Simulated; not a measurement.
# The band structure of MoSe₂

A single layer of MoSe₂ with a hexagonal cell, 3.4 Å from its lowest to its highest nuclei, a = 3.288 Å in the plane. These bands were taken from a PBE calculation with spin–orbit coupling by the program (a plane-wave cutoff of 600 eV and 18 × 18 × 1 k-points). Dots are the computed points. Zero is the top of the valence band.

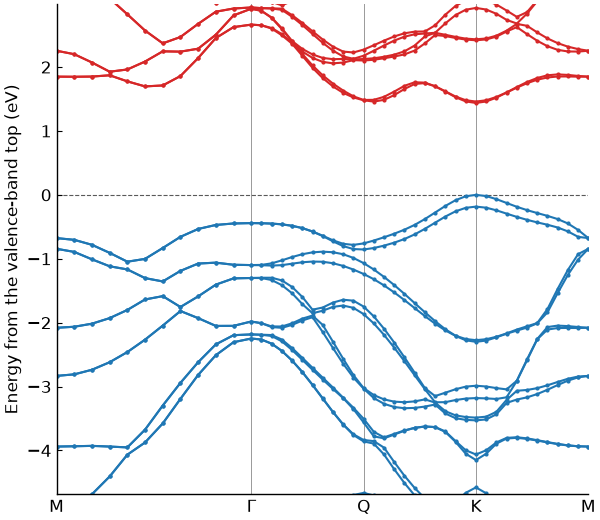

Both band edges lie at K on this path. The gap is 1.44 eV and direct on this path, to within 0.01 eV. Gaps from PBE tend to fall short of measured ones, often by a third or more.

The run (SCF, fields at the nuclei and bands, PBE, spin-orbit, MoSe2, 3 atoms, k-mesh 18×18×1, cutoff 600 eV) took 93 s on 4 threads of Arm Neoverse V2, shared host.
